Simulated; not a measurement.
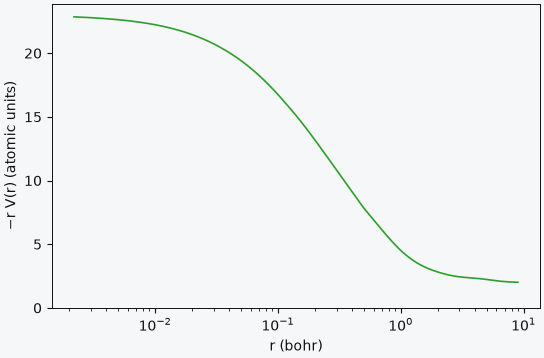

The V²⁺ ion in the configuration [Ar] 3d3 (high spin). Theory: scalar-relativistic Kohn-Sham, PBEsol, spin-polarised, spherical densities, point nucleus (computed with the in-house radial solver).

The plot shows the screened charge −r V(r) of the Kohn-Sham potential of spin up.

**Read the plot.**

Close to the nucleus it reaches 22.9, near the nuclear charge 23. It falls through 12.5, midway between the nuclear and the ionic charge, at r = 0.23 bohr, and stands at 2.02 at the end of the plot (r = 9.0 bohr); the net charge is +2. The exact potential would level off one unit above the net charge.

Run time: the run behind this took 0.15 s on one thread (processor not recorded).
